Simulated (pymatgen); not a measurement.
# X-ray and neutron powder patterns of BaNa₂V₂CoO₈

BaNa₂V₂CoO₈ (space group P3̄m1, No. 164); a = 5.549 Å and c = 7.074 Å. Both patterns were computed from this one structure by kinematic theory, for Mo Kα₁ radiation (0.7093 Å) and neutrons of 1 Å (nuclear scattering alone). The axis d doesn’t depend on the wavelength, so lines of the same planes stand at the same place.

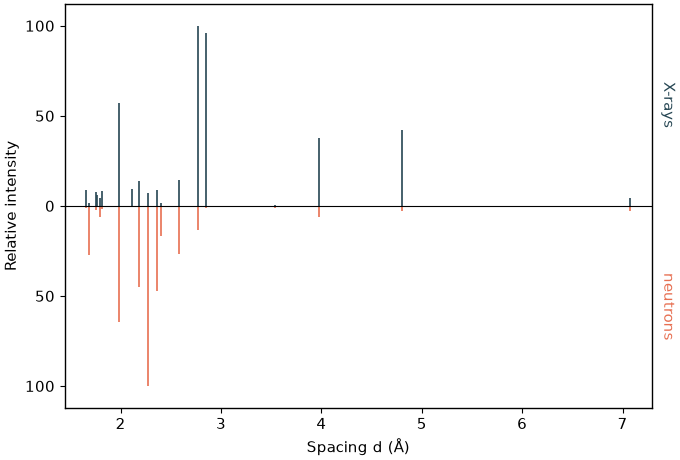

In the range that both cover, (110) (d = 2.775 Å) is the strongest line with X-rays and (201) (d = 2.275 Å) with neutrons. (201) goes from 7 % with X-rays to 100 % with neutrons. (102) goes from 96 % with X-rays to 1 % with neutrons. X-rays scatter from electrons, so Ba with 56 of them outweighs O with 8, and the atoms' scattering falls off towards small d. Neutrons scatter from nuclei, without such a fall-off, and with scattering lengths that have nothing to do with the number of electrons: 5.1 fm for Ba, 2.5 fm for Co, −0.4 fm for V, 3.6 fm for Na and 5.8 fm for O. The negative sign of V means a phase opposite to that of the other nuclei. The X-ray pattern was computed with the atoms at rest, the neutron pattern with B factors of 0.5 to 1.1 Å². Both patterns are scaled to their strongest line in the range shown; lines under about 0.5 % are missing.

Wall times of the underlying runs (pymatgen, BaNa2V2CoO8), all on 1 thread of AMD EPYC 9R45 (Zen 5), shared host:

| run | wall time |
| --- | --- |
| X-ray powder pattern | 1.2 s |
| neutron powder pattern | 1 s |
